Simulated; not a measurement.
**Run report: CH$_{5}$AlSi, single-point calculation**

- system: CH$_{5}$AlSi
- method: RKS wB97M-V/def2-TZVPP

The geometry comes from this level: PBE0-D4/def2-TZVP.

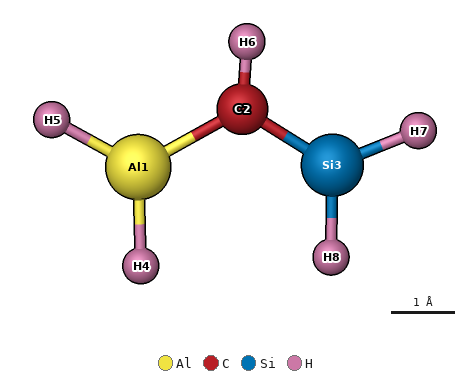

*The input geometry (ball-and-stick view, seen on its broad side; atoms are numbered from 1 in the order of the input). Sticks mark near contacts.*

### The input
```yaml
crystal:
  periodic: [false, false, false]
  atoms:
    - {symbol: Al, position_ang: [-1.387446, 0.625007, -0.501332]}
    - {symbol: C, position_ang: [0.409563, 0.641953, 0.143447]}
    - {symbol: Si, position_ang: [1.190898, -0.845966, 0.432126]}
    - {symbol: H, position_ang: [-2.070058, -0.791753, -0.737715]}
    - {symbol: H, position_ang: [-2.186861, 1.965116, -0.796383]}
    - {symbol: H, position_ang: [0.957917, 1.561502, 0.334820]}
    - {symbol: H, position_ang: [2.578289, -1.019596, 0.930593]}
    - {symbol: H, position_ang: [0.507694, -2.136263, 0.194444]}
basis:
  gaussian: {orbitals: def2-TZVPP}
hamiltonian: {xc: {name: wB97M-V}}
```

Launch command:
```bash
dft run in.yaml --threads 2 --pin off --events-out ev --progress --plain --max-ram 4352MiB
```

### The program's output
```
Functional definition: wB97M-V
  name "wB97M-V"
  cite "Mardirossian & Head-Gordon, J. Chem. Phys. 144, 214110 (2016) doi:10.1063/1.4952647"
  cite "Becke, J. Chem. Phys. 107, 8554 (1997) doi:10.1063/1.475007"
  cite "Vydrov & Van Voorhis, J. Chem. Phys. 133, 244103 (2010) doi:10.1063/1.3521275"
  # Of w^i u^j: cxij and so on, Table III.
  parameter omega = 0.3/bohr
  parameter cx = 0.15
  parameter cx01 = 1.007
  parameter cx10 = 0.259
  parameter css00 = 0.443
  parameter css04 = -1.437
  parameter css10 = -4.535
  parameter css20 = -3.390
  parameter css43 = 4.278
  parameter cos00 = 1.000
  parameter cos10 = 1.358
  parameter cos20 = 2.924
  parameter cos21 = -8.812
  parameter cos60 = -1.390
  parameter cos61 = 9.142
  parameter b = 6.0
  parameter c = 0.01
  gx(w, u) = 1 - cx + cx01*u + cx10*w
  gss(w, u) = css00 + css04*u^4 + css10*w + css20*w^2 + css43*w^4*u^3
  gos(w, u) = cos00 + cos10*w + (cos20 + cos21*u)*w^2 + (cos60 + cos61*u)*w^6
  exchange = spin_sum(e_x_unif_sr(omega)*gx(b97_w, b97_u_x)) + cx*exact_x_sr(omega) + exact_x_lr(omega)
  correlation = spin_sum(e_c_pw_mod_same_spin*gss(b97_w, b97_u_same))
      + integral(e_c_pw_mod_opposite_spin*gos(b97_w_opposite, b97_u_opposite)) + vv10(b, c)
1038 factors; their error is unknown
259 factors; integrals over basis functions are off by at most 1.4e-5 eV
mean field evaluation 1: about -15584.1398 eV, gradient 5.1e1 eV
mean field evaluation 2: about -15581.9721 eV, gradient 5.4e1 eV
mean field evaluation 4: about -15590.2801 eV, gradient 1.1e0 eV
mean field evaluation 8: about -15590.2904 eV, gradient 3.6e-2 eV
mean field evaluation 16: about -15590.2956 eV, gradient 3.4e-5 eV
mean field -15590.29560486 eV, -572.9327959968 hartree, gradient 3.4e-5 eV, S^2 0.000000; 0 other end points of the search recorded, 0 dependent functions left out
reference -15590.29566074 eV, -572.9327980502 hartree; 19, 19 occupied and 166, 166 virtual orbitals, 1038 factors
Total energy: -15590.29566074 eV, -572.9327980502 hartree
```

### Results in brief

| quantity | value |
| --- | --- |
| outcome | converged |
| total energy | −15590.2957 eV |
| SCF solution under orbital rotations | stable |
| hardware | 2 threads of Arm Neoverse V2, 23 GiB of memory available, shared host |
| wall time | 8.5 s (CPU time 16 s) |
| peak memory | 0.49 GiB |
